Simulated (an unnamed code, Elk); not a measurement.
# ZnBr2 (model structure): second-harmonic generation and kin

Aim: the second-order susceptibility of ZnBr2 (model structure), which has no centre of inversion. The cell was made here by substitution or stacking, whether or not such a phase is known. The cell is first relaxed with the unnamed code.

Calculated with Elk 11.2.3 (patched build); DFT, PBE, all-electron APW+lo, Dirac cores, scalar-relativistic bands, independent-particle optical response without local fields.

**1. The starting structure**

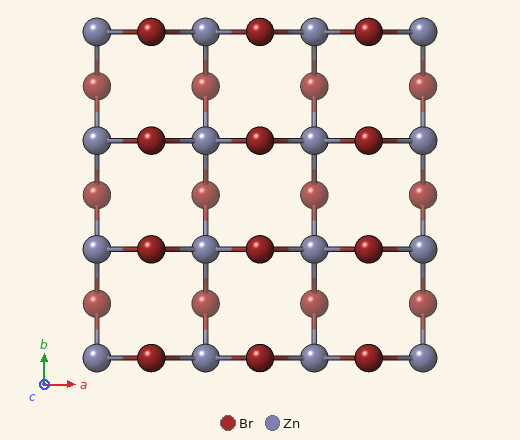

Start, viewed from above; bromine red, zinc blue. 3×3×1 cells are drawn. Some periodic images of atoms are drawn too.

The cell holds 3 atoms: 2 Br and 1 Zn. Its edges and angles: a = 4.068 Å, b = 4.068 Å, c = 29.665 Å, α = 90.0°, β = 90.0°, γ = 90.0°. All Cl replaced by Br in a single layer of ZnCl2. Vacuum lies along c. The height across the vacuum is the one that the program set for its solve, not the one typed.

**2. Relaxation**

The structure was built or cut out here, so it is relaxed before any spectrum is computed.

This step: DFT, PBE, plane-wave PAW, default files, scalar-relativistic, relaxation (unnamed code).

input.yaml

```yaml
crystal:
  lattice:
    - [4.06773006, 0.0, 0.0]
    - [0.0, 4.06773006, 0.0]
    - [0.0, 0.0, 18.6675]
  atoms:
    - { symbol: Br, position: [0.5, 0.0, 0.57854864] }
    - { symbol: Br, position: [0.0, 0.5, 0.42145136] }
    - { symbol: Zn, position: [0.0, 0.0, 0.5] }
  periodic: [true, true, false]
kpoints:
  mp_grid: { grid: [6, 6, 1] }
scf:
  occupations: { method: fermi_dirac, width: 0.05 }
hamiltonian:
  xc: pbe
output:
  forces: true
  stress: true
relax:
  f_tol: 0.02
  max_steps: 50
  cell: {}
```

Run with:

```sh
dft run input.yaml --threads 4 --pin off --max-ram 8192MiB --backend cpu --events-out ev --progress --plain --runs-dir out
```

Numbers of over 12 decimals in the logs are rounded to 6 here.

The program printed:

```text
[...]
--- Relaxed structure (5 steps of the walk, 5 accepted, 1 SCFs on fresh bases) ---
  F+E_penalty+E_count = -8888.09422023 eV   max|allowed force component| = 2.937e-4 eV/Å   (the final SCF, on the basis selected at the relaxed cell)
  cell:  # Å, volume = 454.0044 Å³
    - [3.912066, 0, 0]
    - [0, 3.912066, 0.0]
    - [0, 0.0, 29.665227]
  atoms:
    - { symbol: Br, position: [0.500000, 0, 0.364574] }
    - { symbol: Br, position: [0, 0.500000, 0.264698] }
    - { symbol: Zn, position: [0, 0, 0.314636] }
[key lines of the parts left out:]
SCF converged after 7 iterations
Free energy (F): -8888.094220 eV
Fermi energy:    -5.236292 eV
P = ½ c Tr σ = -0.0005 N/m
```

Wall time 8.8 s (4 threads of Arm Neoverse V2, shared host); peak memory 0.64 GiB; 33 s of CPU time.

With the open boundary the program solves in a cell lengthened to 29.7 Å along the normal; volumes below are of that cell.

Step by step:

| step | energy less that of the first step (eV) | largest force component (eV/Å) | volume (Å³) |
| --- | --- | --- | --- |
| 1 | 0.0000 | 0.2797 | 490.85 |
| 2 | -0.0312 | 0.0126 | 480.83 |
| 3 | -0.0440 | 0.0810 | 468.06 |
| 4 | -0.0509 | 0.0274 | 453.66 |
| 5 | -0.0511 | 0.0003 | 454.00 |
| 6* | -0.0495 | 0.0003 | 454.00 |

Relaxation steps marked * repeat the geometry before them on a plane-wave basis chosen anew for their cell, so energy and pressure can jump there.

The run keeps the 8 symmetry operations that it works with, so distortions that break them were not tested.

| cell as run | before | after | change |
| --- | --- | --- | --- |
| a (Å) | 4.068 | 3.912 | -3.8 % |
| b (Å) | 4.068 | 3.912 | -3.8 % |

The atoms that moved most (Å, along periodic axes as changes of fractional coordinates times the final cell, across vacuum about the mean position):

| atom | dx | dy | dz | length |
| --- | --- | --- | --- | --- |
| Br1 | 0.000 | 0.000 | 0.015 | 0.015 |
| Br2 | 0.000 | 0.000 | -0.015 | 0.015 |

The relaxed structure:

```cif
data_structure
_symmetry_space_group_name_H-M 'P 1'
_symmetry_Int_Tables_number 1
_cell_length_a 3.9121
_cell_length_b 3.9121
_cell_length_c 29.6652
_cell_angle_alpha 90.000
_cell_angle_beta 90.000
_cell_angle_gamma 90.000
_cell_volume 454.00
loop_
_atom_site_label
_atom_site_type_symbol
_atom_site_fract_x
_atom_site_fract_y
_atom_site_fract_z
_atom_site_occupancy
Br1 Br 0.50000 0.00000 0.36457 1
Br2 Br 0.00000 0.50000 0.26470 1
Zn3 Zn 0.00000 0.00000 0.31464 1
```

The relaxation ends with a largest force component of 2.9e-4 eV/Å.

**3. Ground state**

The self-consistent density comes first; it also tells whether there is a gap, which decides the occupations and the need for a Drude term.

This step: DFT, PBE, all-electron APW+lo, Dirac cores, scalar-relativistic bands, ground state (Elk 11.2.3 (patched build)).

The cell differs from the one that the last finished run ended in (c 29.665 → 18.668 Å).

elk.in

```
tasks
  0
  120

xctype
  20

nempty
  30

lorbcnd
  .true.

rgkmax
  7.0

swidth
  0.0018375

maxscl
  100

epsengy
  1e-05

sppath
  './'

avec
  7.392733915968 0.000000000000 0.000000000000
  0.000000000000 7.392733915968 0.000000000000
  0.000000000000 0.000000000000 35.276462431452

atoms
  2
  'Br.in'
  2
  0.500000000000 1.000000000000 0.579358906500   0.000 0.000 0.000
  0.000000000000 0.500000000000 0.420641093500   0.000 0.000 0.000
  'Zn.in'
  1
  0.000000000000 1.000000000000 0.500000000000   0.000 0.000 0.000

ngridk
  14 14 1
```

Run with:

```sh
OMP_NUM_THREADS=4 elk
```

The program printed:

```text
┌─────────────────────────┐
│ Elk code version 11.2.3 │
└─────────────────────────┘

All units are atomic (Hartree, Bohr, etc.)

┌─────────────────────────────────────────────────┐
│ Ground-state run starting from atomic densities │
└─────────────────────────────────────────────────┘

Lattice vectors :
   7.392733916       0.000000000       0.000000000
   0.000000000       7.392733916       0.000000000
   0.000000000       0.000000000       35.27646243

Reciprocal lattice vectors :
  0.8499136285       0.000000000       0.000000000
[...]
atom 2                    :    33.19298579     (  0.4873156233E-04)
  species : 2 (Zn)
   atom 1                    :    28.63754887     (  0.1530569186E-03)
 total in muffin-tins        :    95.02352044
 total calculated charge     :    99.99959993
 total charge                :    100.0000000
 error                       :   0.4000711968E-03

┌──────────────────────────────┐
│ Self-consistent loop stopped │
└──────────────────────────────┘

Warning : core states of species 2 leak from the muffin-tin :   0.1530569186E-03

Warning : the occupied levels lie far from the species files' linearisation energy :   0.4439865351

Wrote STATE.OUT
[key lines of the parts left out:]
total energy                :     -7009.4963042788
```

Numbers from this step:

| Property | Result |
| --- | --- |
| total energy | -7009 Ha |
| Fermi energy | -3.616 eV |
| DOS at the Fermi level | 2.00e-9 states/eV/cell |
| gap on the k-mesh | 3.378 eV |
| direct gap on the mesh | 3.427 eV |

There is a gap, 3.38 eV on this mesh (points off the mesh can give less).

**4. Independent particles**

The spectrum is a sum over vertical transitions between filled and empty bands at the fixed density, so many empty bands are needed.

This step: DFT, PBE, all-electron APW+lo, Dirac cores, scalar-relativistic bands, independent-particle optical response without local fields (Elk 11.2.3 (patched build)).

Changes to elk.in since step 3:

```diff
@@ -1,4 +1,7 @@
 tasks
-  0
-  120
+  121
+
+optcomp
+  1 1
+  3 3
 
@@ -17,9 +20,7 @@
 swidth
-  0.0018375
+  0.0055124
 
-maxscl
-  100
-
-epsengy
-  1e-05
+wplot
+  400 100 0
+  0.0 0.55124
```

Run with:

```sh
OMP_NUM_THREADS=4 elk
```

The program printed:

```text
┌─────────────────────────────────┐
│ Elk code version 11.2.3 started │
└─────────────────────────────────┘

Info(readinput): the functional depends on the density's gradient
 muffin-tin radial points multiplied by    2.00000
 (not where nrmtscf is given)

┌────────────────────┐
│ Current task : 121 │
└────────────────────┘
Info(checkmt): changed muffin-tin radius of species 1 (Br) from   2.4000 to   2.2934
Info(checkmt): changed muffin-tin radius of species 2 (Zn) from   2.4000 to   2.2934

Info(findsymcrys): atomic basis shift (lattice) :
   0.000000000       0.000000000      0.5000000000
See GEOMETRY.OUT for new atomic positions

Info(dielectric):
 dielectric tensor written to EPSILON_ij.OUT
 optical conductivity written to SIGMA_ij.OUT
 for components
  i = 1, j = 1
  i = 3, j = 3

┌──────────────────┐
│ Elk code stopped │
└──────────────────┘
```

This step gave:

```
static polarisability along x : 1.388 Å
strongest absorbance peak     : 9.604 eV
peak absorbance               : 14.62 %
```

The absorbance of the free sheet, E ∥ x has structure finer than the step of the table below, so its rows give means over 0.5 eV, whole bins alone (the curve runs from 0 to 15.0 eV). Peaks (eV: height): 5.33: 7.48, 7.46: 10.3, 8.51: 11.2, 9.60: 14.6.

Values under the direct gap are tails of Lorentzian lines. The absorbance of the free sheet, E ∥ x by photon energy; means over each step:

| photon energy (eV) | absorbance of the free sheet, E ∥ x (%) |
| --- | --- |
| 0.5 | 0.00162 |
| 1.0 | 0.00646 |
| 1.5 | 0.0159 |
| 2.0 | 0.0331 |
| 2.5 | 0.0677 |
| 3.0 | 0.175 |
| 3.5 | 0.858 |
| 4.0 | 1.51 |
| 4.5 | 2.02 |
| 5.0 | 5.74 |
| 5.5 | 5.53 |
| 6.0 | 4.74 |
| 6.5 | 6.16 |
| 7.0 | 7.72 |
| 7.5 | 9.62 |
| 8.0 | 8.78 |
| 8.5 | 10.5 |
| 9.0 | 10.0 |
| 9.5 | 13.4 |
| 10.0 | 11.8 |
| 10.5 | 9.66 |
| 11.0 | 6.78 |
| 11.5 | 6.57 |
| 12.0 | 7.26 |
| 12.5 | 6.18 |
| 13.0 | 5.13 |
| 13.5 | 4.77 |
| 14.0 | 3.95 |
| 14.5 | 3.98 |

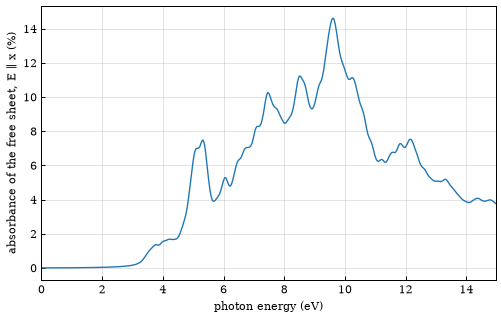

Absorbance of the free sheet, E ∥ x against photon energy.

**5. Second-harmonic generation**

The second-order response, which needs sums over three bands.

This step: DFT, PBE, all-electron APW+lo, Dirac cores, scalar-relativistic bands, independent-particle second-harmonic generation (Elk 11.2.3 (patched build)).

Changes to elk.in since step 4:

```diff
@@ -1,7 +1,7 @@
 tasks
-  121
+  125
 
 optcomp
-  1 1
-  3 3
+  1 1 3
+  3 1 1
 
@@ -20,7 +20,7 @@
 swidth
-  0.0055124
+  0.0018375
 
 wplot
-  400 100 0
-  0.0 0.55124
+  240 100 0
+  0.0 0.2205
```

Run with:

```sh
OMP_NUM_THREADS=4 elk
```

The program printed:

```text
┌─────────────────────────────────┐
│ Elk code version 11.2.3 started │
└─────────────────────────────────┘

Info(readinput): the functional depends on the density's gradient
 muffin-tin radial points multiplied by    2.00000
 (not where nrmtscf is given)

Info(elk): several copies of Elk may be running in this path
(this could be intentional, or result from a previous crash,
 or arise from an incorrect MPI compilation)

┌────────────────────┐
│ Current task : 125 │
└────────────────────┘
Info(checkmt): changed muffin-tin radius of species 1 (Br) from   2.4000 to   2.2934
[...]
Info(findsymcrys): atomic basis shift (lattice) :
   0.000000000       0.000000000      0.5000000000
See GEOMETRY.OUT for new atomic positions

Info(nonlinopt):
 Following the convention in Phys. Rev. B 48, 11705 (1993) and
 Phys. Rev. B 53, 10751 (1996), the second-order response
 functions χ_II(-2ω;ω,ω), η_II(-2ω;ω,ω) and i/2ω σ_II(-2ω;ω,ω)
 were written to the files CHI_II_2WWW_abc.OUT,
 ETA_II_2WWW_abc.OUT and SIGMA_II_2WWW_abc.OUT, respectively

 The total second-order response function χ(-2ω;ω,ω) was
 written to the file CHI_2WWW_abc.OUT

 This was done for Cartesian components :
  a = 1, b = 1, c = 3
  a = 3, b = 1, c = 1

┌──────────────────┐
│ Elk code stopped │
└──────────────────┘
```

Numbers from this step:

```
largest chi(2) component at low energy : 8.600 nm pm/V
largest chi(2) at a resonance          : 156.9 nm pm/V
```

Table of |χ(2)(−2ω;ω,ω)| by pump photon energy; values in nm pm/V:

| pump photon energy (eV) | xxz | zxx |
| --- | --- | --- |
| 0.5 | 8.84 | 9.05 |
| 1.0 | 10.3 | 10.7 |
| 1.5 | 13.6 | 14.4 |
| 2.0 | 31.5 | 40.8 |
| 2.5 | 109 | 79.8 |
| 3.0 | 45.9 | 90.6 |
| 3.5 | 79.1 | 65.6 |
| 4.0 | 59.0 | 68.6 |
| 4.5 | 59.5 | 47.6 |
| 5.0 | 45.2 | 114 |
| 5.5 | 18.9 | 10.2 |

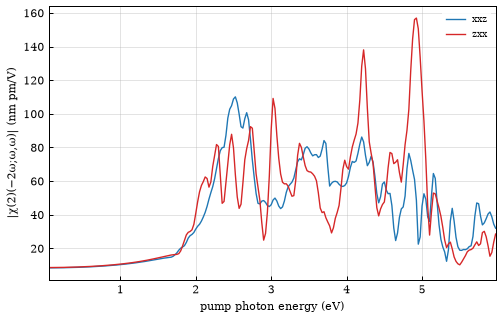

|χ(2)(−2ω;ω,ω)|, plotted against pump photon energy.

**6. What came out**

| Item | Value |
| --- | --- |
| static polarisability along x | 1.39 Å |
| strongest absorbance peak | 9.60 eV |
| peak absorbance | 14.6 % |
| largest chi(2) component at low energy (second-harmonic generation, zxx) | 8.60 nm pm/V |

In words: The largest component at low energy is 8.60 nm pm/V; the highest resonance of the components run reaches 157 nm pm/V on the program's fine grid, a height that hangs on mesh and broadening. Excitons and phonon-assisted transitions are missing, and so are local fields; PBE gaps are as a rule too small, which pulls the onset down and the polarisability up. The sum runs over mesh points, so small or evenly spaced maxima can still be ripples of the mesh. In the base run the cell is 18.7 Å high, and the in-plane polarisability is (ε − 1) times that height over 4π; a run in another cell uses its own height. These are independent-particle sums without local fields or excitons, and a gap that is too small makes χ(2) too large. The scripts print values over the cell's volume; the tables give them times the cell height, 1.87 nm. Besides steps told in other documents, this task had 3 steps that ran out of time; those not told in a step above aren't shown.

[Machine, clock and banner lines and Python warnings are left out of the logs.]

[Logs are printed without paths, hosts, clocks, repeated set-up lines and the standing remarks that a program may print on its own settings, such as how far it seeks lower states.]

[Hosts, paths, dates, database ids (printed as entryN), source tags and the programs' standing remarks are cut or masked in the printed files.]
